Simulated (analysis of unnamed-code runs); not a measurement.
# Image-charge correction for H_i in AlAs, charge −1

An H interstitial, placed behind an As atom, on its antibonding side in AlAs (F4̄3m), in a supercell of 54 atoms by PBEsol in SIESTA. The plot shows how the electrostatic potential at each atom differs from that in the perfect host once the defect carries the charge −1, beside the potential of a point charge in the host's dielectric, repeated with the cell.

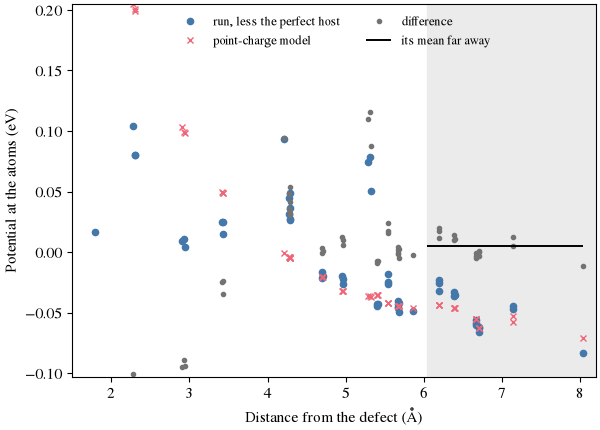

Near the defect the model needn't fit, since the charge is spread out and the atoms there have moved; far away the two should differ by a constant alone. The shaded range begins at 6.0 Å, the radius of the largest sphere that fits into the cell around the defect. Over the 15 atoms there the difference averages 0.005 eV, with a spread of 0.009 eV. The correction to the formation energy is the model's energy plus the charge times that shift: 0.153 + (−1) × (0.005) = 0.148 eV. The marks of four atoms near the defect lie partly outside the plot.

Values given without a source come from calculations.

Wall times in the study that this comes from, which may hold more runs than are used here (SIESTA, basis DZP), all on 1 thread of Arm Neoverse V1, shared host:

| run | level | formula | atoms | charge | runs | wall time |
| --- | --- | --- | --- | --- | --- | --- |
| SCF | PBEsol | AlAs | 2 | 0 | 1 | 19 s |
| SCF | PBEsol | AlAs | 54 | 0 | 2 | 4.3 to 5.5 min each |
| relaxation | PBEsol | Al27As27H | 55 | +1 | 1 | 2 h |
| relaxation | PBEsol | Al27As27H | 55 | -1 | 1 | 2.3 h |
| relaxation | PBEsol, spin-polarised | Al27As27H | 55 | 0 | 1 | 2.6 h |
